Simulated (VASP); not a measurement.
# Native point defects of B2O, part 3 of 10

Which native defect is cheapest in B2O, and how does that change with the growth condition? The start is a cell from a database of measured crystal structures.

VASP 6.6.1, plane waves and PAW; the level of theory is named at each step.

So far. Step 2 (Relaxing the host crystal): An edge changed by 23 % against the database cell. In a metal the coarse mesh may share the blame. Step 3 (The perfect supercell): The host is treated as a metal, as its relaxation found a gap under 0.3 eV or none, and only the neutral defect is run.

## (4) Reference B

This step: PBEsol; plane waves and PAW (B) (VASP 6.6.1).

System of this step: B. Symmetry: R-3m, No. 166, trigonal system. The conventional cell has a = 4.898 Å, b = 4.898 Å, c = 12.524 Å, α = 90.00°, β = 90.00°, γ = 120.00°. B has 6 B at 1.67 to 1.80 Å nearest. Nearest to B lie 5 B at 1.77 to 1.80 Å.

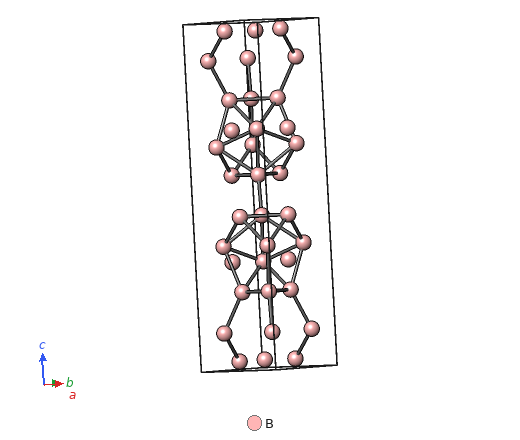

The cell of this step (boron pink). Bonds to atoms that aren't drawn are left out.

The reference for B is its crystal, relaxed at the cutoff of the large cell.

INCAR

```
SYSTEM = B
PREC = Normal
ENCUT = 400
EDIFF = 1E-05
NELM = 120
ISMEAR = 0
SIGMA = 0.1
LREAL = Auto
ALGO = Fast
GGA = PS
NBANDS = 30
LORBIT = 11
LWAVE = .FALSE.
LCHARG = .FALSE.
KPAR = 8
IBRION = 2
NSW = 25
ISIF = 3
EDIFFG = -0.02
POTIM = 0.4
```

POSCAR

```
B
1.0
    2.4491963929      1.4140441968      4.1747204365
   -2.4491963929      1.4140441968      4.1747204365
    0.0000000000     -2.8280883935      4.1747204365
B
12
Direct
    0.0099700400      0.6542851200      0.0099700400
    0.0099700400      0.0099700400      0.6542851200
    0.6542851200      0.0099700400      0.0099700400
    0.3457148800      0.9900299600      0.9900299600
    0.9900299600      0.3457148800      0.9900299600
    0.9900299600      0.9900299600      0.3457148800
    0.2205655700      0.6316348300      0.2205655700
    0.2205655700      0.2205655700      0.6316348300
    0.6316348300      0.2205655700      0.2205655700
    0.3683651700      0.7794344300      0.7794344300
    0.7794344300      0.3683651700      0.7794344300
    0.7794344300      0.7794344300      0.3683651700
```

KPOINTS

```
Automatic mesh
0
Gamma
7 7 7
0 0 0
```

Potentials, in the order of the species: B (PBE family, release 64).

On the command line:

```bash
$ mpirun -np 8 vasp_std
```

Log:

```text
[banner, memory and clock lines left out]
running    8 mpi-ranks, on    1 nodes
 distrk:  each k-point on    1 cores,    8 groups
 distr:  one band on    1 cores,    1 groups

 POSCAR found type information on POSCAR B
 POSCAR found :  1 types and      12 ions
 [... a notice as in an earlier step ...]

 [... a notice as in an earlier step ...]

 LDA part: xc-table for (Slater+PW92), standard interpolation
 POSCAR, INCAR and KPOINTS ok, starting setup
 FFT: planning ... GRIDC
 FFT: planning ... GRID_SOFT
 FFT: planning ... GRID
 WAVECAR not read
 entering main loop
       N       E                     dE             d eps       ncg     rms          rms(c)
DAV:   1     0.429221462293E+02    0.42922E+02   -0.14226E+04  2640   0.893E+02
DAV:   2    -0.847810231898E+02   -0.12770E+03   -0.12192E+03  3362   0.187E+02
DAV:   3    -0.890960559496E+02   -0.43150E+01   -0.42820E+01  3472   0.313E+01
DAV:   4    -0.891253017440E+02   -0.29246E-01   -0.29220E-01  3452   0.271E+00
DAV:   5    -0.891255979726E+02   -0.29623E-03   -0.29620E-03  3428   0.263E-01    0.112E+01
RMM:   6    -0.852938840323E+02    0.38317E+01   -0.39797E+00  2640   0.696E+00    0.617E+00
RMM:   7    -0.844946008991E+02    0.79928E+00   -0.27087E+00  2640   0.588E+00    0.191E+00
RMM:   8    -0.844531273437E+02    0.41474E-01   -0.24824E-01  2640   0.227E+00    0.412E-01
RMM:   9    -0.844450496509E+02    0.80777E-02   -0.68699E-02  2641   0.958E-01    0.173E-01
RMM:  10    -0.844444329970E+02    0.61665E-03   -0.70411E-03  2640   0.385E-01    0.446E-02
RMM:  11    -0.844444733122E+02   -0.40315E-04   -0.98890E-04  2641   0.130E-01    0.209E-02
RMM:  12    -0.844444929105E+02   -0.19598E-04   -0.11765E-04  2572   0.465E-02    0.787E-03
RMM:  13    -0.844444931797E+02   -0.26920E-06   -0.29689E-05  2080   0.195E-02
   1 F= -.84444493E+02 E0= -.84444493E+02  d E =-.844445E+02
 curvature:   0.00 expect dE= 0.000E+00 dE for cont linesearch  0.000E+00
 trial: gam= 0.00000 g(F)=  0.843E-02 g(S)=  0.615E-02 ort = 0.000E+00 (trialstep = 0.100E+01)
 search vector abs. value=  0.146E-01
 bond charge predicted
       N       E                     dE             d eps       ncg     rms          rms(c)
DAV:   1    -0.844537774873E+02   -0.92846E-02   -0.33969E-01  3168   0.321E+00    0.175E-01
RMM:   2    -0.844533076941E+02    0.46979E-03   -0.75913E-03  2640   0.458E-01    0.101E-01
RMM:   3    -0.844530797166E+02    0.22798E-03   -0.10796E-03  2640   0.157E-01    0.254E-02
RMM:   4    -0.844530784188E+02    0.12978E-05   -0.11322E-04  2640   0.510E-02    0.714E-03
RMM:   5    -0.844530797347E+02   -0.13160E-05   -0.15613E-05  1896   0.183E-02
   2 F= -.84453080E+02 E0= -.84453080E+02  d E =-.858655E-02
[...]
3 F= -.84453341E+02 E0= -.84453341E+02  d E =-.884790E-02
[...]
4 F= -.84453720E+02 E0= -.84453720E+02  d E =-.378524E-03
 trial-energy change:   -0.000379  1 .order   -0.000389   -0.002752    0.001975
 step:   0.6051(harm=  0.6051)  dis= 0.00222  next Energy=   -84.454142 (dE=-0.801E-03)
 bond charge predicted
       N       E                     dE             d eps       ncg     rms          rms(c)
DAV:   1    -0.844542279607E+02   -0.51004E-03   -0.23776E-02  3072   0.779E-01    0.452E-02
RMM:   2    -0.844541572103E+02    0.70750E-04   -0.53507E-04  2640   0.124E-01    0.211E-02
RMM:   3    -0.844541439976E+02    0.13213E-04   -0.10263E-04  2639   0.450E-02    0.613E-03
RMM:   4    -0.844541441409E+02   -0.14322E-06   -0.77590E-06  1736   0.146E-02
   5 F= -.84454144E+02 E0= -.84454144E+02  d E =-.803065E-03
 curvature:  -0.35 expect dE=-0.113E-03 dE for cont linesearch -0.228E-06
 trial: gam= 0.14041 g(F)=  0.105E-03 g(S)=  0.216E-03 ort =-0.446E-04 (trialstep = 0.953E+00)
 search vector abs. value=  0.370E-03
 reached required accuracy - stopping structural energy minimisation
```

Run time: 20 s. Hardware: 8 MPI ranks of Intel Xeon 6975P-C (Granite Rapids), shared host; peak memory 1.6 GiB; 2.5 min of CPU time.

From OUTCAR (step 4):

```text
  LATTYP: Found a trigonal (rhomboedric) cell.
 ALAT       =     5.0424572070
 COS(alpha) =     0.5281621509

The static configuration has the point symmetry D_3d.

 Found     44 irreducible k-points:

   k-points           NKPTS =     44   k-points in BZ     NKDIM =     44   number of bands    NBANDS=     30

   dimension x,y,z NGX =    28 NGY =   28 NGZ =   28
   dimension x,y,z NGXF=    56 NGYF=   56 NGZF=   56

   ENCUT  =  400.0 eV  29.40 Ry    5.42 a.u.   8.22  8.22  8.22*2*pi/ulx,y,z

   NELECT =      36.0000    total number of electrons

 E-fermi :   6.4932

 k-point     1 :       0.0000    0.0000    0.0000
  band No.  band energies     occupation
    ...
     14       1.4628      2.00000
     15       4.5550      2.00000
     16       5.1937      2.00000
     17       5.1937      2.00000
     18       5.6768      2.00000
     19       7.3663      0.00000
     20      10.5586      0.00000
     21      10.5586      0.00000
     22      10.7117      0.00000
     23      10.7117      0.00000
    ...

 k-point     2 :       0.1429    0.0000    0.0000
  band No.  band energies     occupation
    ...
     14       2.0473      2.00000
     15       4.3916      2.00000
     16       4.8567      2.00000
     17       4.8792      2.00000
     18       5.3560      2.00000
     19       7.5456      0.00000
     20       9.6162      0.00000
     21      10.0297      0.00000
     22      11.3010      0.00000
     23      11.6462      0.00000
    ...

  Total       -0.0766733     -0.0766733      0.2353584      0.0000000      0.0000000      0.0000000
  in kB       -1.4300699     -1.4300699      4.3897807      0.0000000      0.0000000      0.0000000
  external PRESSURE =       0.5098803 kB  Pullay stress =       0.0000000 kB

  energy-cutoff  :      400.00
  volume of cell :       85.90
      direct lattice vectors                 reciprocal lattice vectors
     2.439847624  1.408646682  4.165636786     0.204930831  0.118316870  0.080019779
    -2.439847624  1.408646682  4.165636786    -0.204930831  0.118316870  0.080019779
     0.000000000 -2.817293365  4.165636786     0.000000000 -0.236633740  0.080019779

 POSITION                                       TOTAL-FORCE (eV/Angst)
 -----------------------------------------------------------------------------------
     -1.56954      0.90618      2.81166        -0.000647      0.000373      0.019664
      0.00000     -1.81235      2.81166         0.000000     -0.000747      0.019664
      1.56954      0.90618      2.81166         0.000647      0.000373      0.019664
     -1.56954     -0.90618      9.68525        -0.000647     -0.000373     -0.019664
      1.56954     -0.90618      9.68525         0.000647     -0.000373     -0.019664
      0.00000      1.81235      9.68525        -0.000000      0.000747     -0.019664
     -0.99528      0.57463      4.47003        -0.007095      0.004097      0.000046
      0.00000     -1.14925      4.47003         0.000000     -0.008193      0.000046
      0.99528      0.57463      4.47003         0.007095      0.004097      0.000046
     -0.99528     -0.57463      8.02688        -0.007095     -0.004097     -0.000046
      0.99528     -0.57463      8.02688         0.007095     -0.004097     -0.000046
      0.00000      1.14925      8.02688        -0.000000      0.008193     -0.000046
 -----------------------------------------------------------------------------------
    total drift:                                0.000000      0.000000      0.000000

  FREE ENERGIE OF THE ION-ELECTRON SYSTEM (eV)
  ---------------------------------------------------
  free  energy   TOTEN  =       -84.4541441409 eV

  energy  without entropy=      -84.4541441409  energy(sigma->0) =      -84.45414414

 total charge
# of ion       s       p       d       tot
------------------------------------------
    1        0.707   1.407   0.000   2.113
    2        0.707   1.407   0.000   2.113
    3        0.707   1.407   0.000   2.113
    4        0.707   1.407   0.000   2.113
    5        0.707   1.407   0.000   2.113
    6        0.707   1.407   0.000   2.113
    7        0.657   1.297   0.000   1.954
    8        0.657   1.297   0.000   1.954
    9        0.657   1.297   0.000   1.954
   10        0.657   1.297   0.000   1.954
   11        0.657   1.297   0.000   1.954
   12        0.657   1.297   0.000   1.954
--------------------------------------------------
tot          8.182  16.220   0.000  24.402

[... 2 parts as in an earlier step ...]

[... 7 further parts left out ...]
```

CONTCAR:

```
B
   1.00000000000000
     2.4398476238862448    1.4086466824928012    4.1656367856461003
    -2.4398476238862448    1.4086466824928012    4.1656367856461003
     0.0000000000000000   -2.8172933648862020    4.1656367856461740
  B
    12
Direct
     0.0105564493700113    0.6538519999521240    0.0105564493700113
     0.0105564493700113    0.0105564493700113    0.6538519999521240
     0.6538519999521240    0.0105564493700113    0.0105564493700113
     0.3461480000478761    0.9894435506299887    0.9894435506299887
     0.9894435506299887    0.3461480000478761    0.9894435506299887
     0.9894435506299887    0.9894435506299887    0.3461480000478760
     0.2217147039891086    0.6296430476625808    0.2217147039891086
     0.2217147039891087    0.2217147039891087    0.6296430476625807
     0.6296430476625808    0.2217147039891086    0.2217147039891086
     0.3703569523374192    0.7782852960108914    0.7782852960108914
     0.7782852960108914    0.3703569523374192    0.7782852960108914
     0.7782852960108914    0.7782852960108914    0.3703569523374192
```

The gap is read on the k-mesh alone, so it is an upper bound where the band edges lie off the mesh.

The steps of the relaxation:

```
step  energy less that of the first step (eV)  largest force (eV/Å)  pressure (GPa)  volume (Å³)
   1                                   0.0000                0.1720           -1.46        86.75
   2                                  -0.0086                0.0828           -0.22        86.09
   3                                  -0.0088                0.1018            0.02        85.96
   4                                  -0.0092                0.0903            0.06        85.86
   5                                  -0.0097                0.0197            0.05        85.90
```

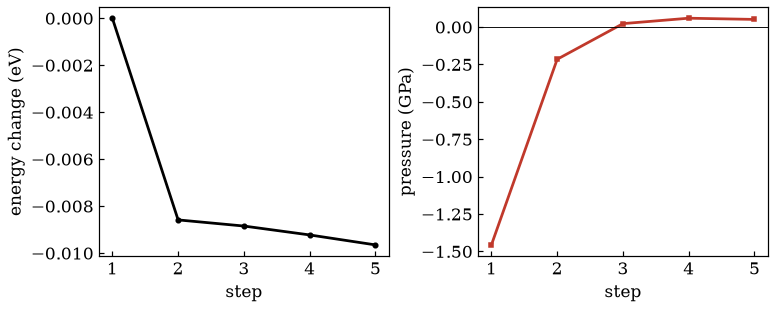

Energy and pressure along the relaxation.

```
conventional cell, symmetrised  before   after  change
                         a (Å)   4.898   4.880  -0.4 %
                         b (Å)   4.898   4.880  -0.4 %
                         c (Å)  12.524  12.497  -0.2 %
              volume (Å³/atom)    7.23    7.16  -1.0 %
```

Final coordinates:

```xyz
12
Lattice="2.4398 1.4086 4.1656 -2.4398 1.4086 4.1656 0.0000 -2.8173 4.1656" Properties=species:S:1:pos:R:3 pbc="T T T"
B    -1.5695    0.9062    2.8117
B     0.0000   -1.8124    2.8117
B     1.5695    0.9062    2.8117
B    -1.5695   -0.9062    9.6853
B     1.5695   -0.9062    9.6853
B     0.0000    1.8124    9.6853
B    -0.9953    0.5746    4.4700
B     0.0000   -1.1493    4.4700
B     0.9953    0.5746    4.4700
B    -0.9953   -0.5746    8.0269
B     0.9953   -0.5746    8.0269
B     0.0000    1.1493    8.0269
```

Numbers from this step:

| Quantity | Value |
| --- | --- |
| electronic cycles | 29 |
| electrons | 36 |
| free energy (TOTEN) | -84.4541 eV |
| Fermi energy | 6.493 eV |
| metallic | no |
| gap on the k-mesh | 1.344 eV |
| least direct gap on the k-mesh | 1.668 eV |

The run ended after 5 ionic steps, 0.010 eV below its first step, once forces and stress met EDIFFG = -0.02.

Energy at zero smearing: -84.45414 eV.

(Continued in part 4 of 10.)

[Lines on the potential files, build, host, timing and source positions are cut from VASP's logs without a mark.]

[Logs are printed without paths, hosts, clocks, repeated set-up lines and the standing remarks that a program may print on its own settings, such as how far it seeks lower states.]

[Hosts, paths, dates, database ids (printed as entryN), source tags and the programs' standing remarks are cut or masked in the printed files.]

[Runs that stopped without an error message from VASP are left out.]

[In band tables of VASP the shares of atoms and orbitals are scaled to a sum of 1 inside the atoms' spheres.]
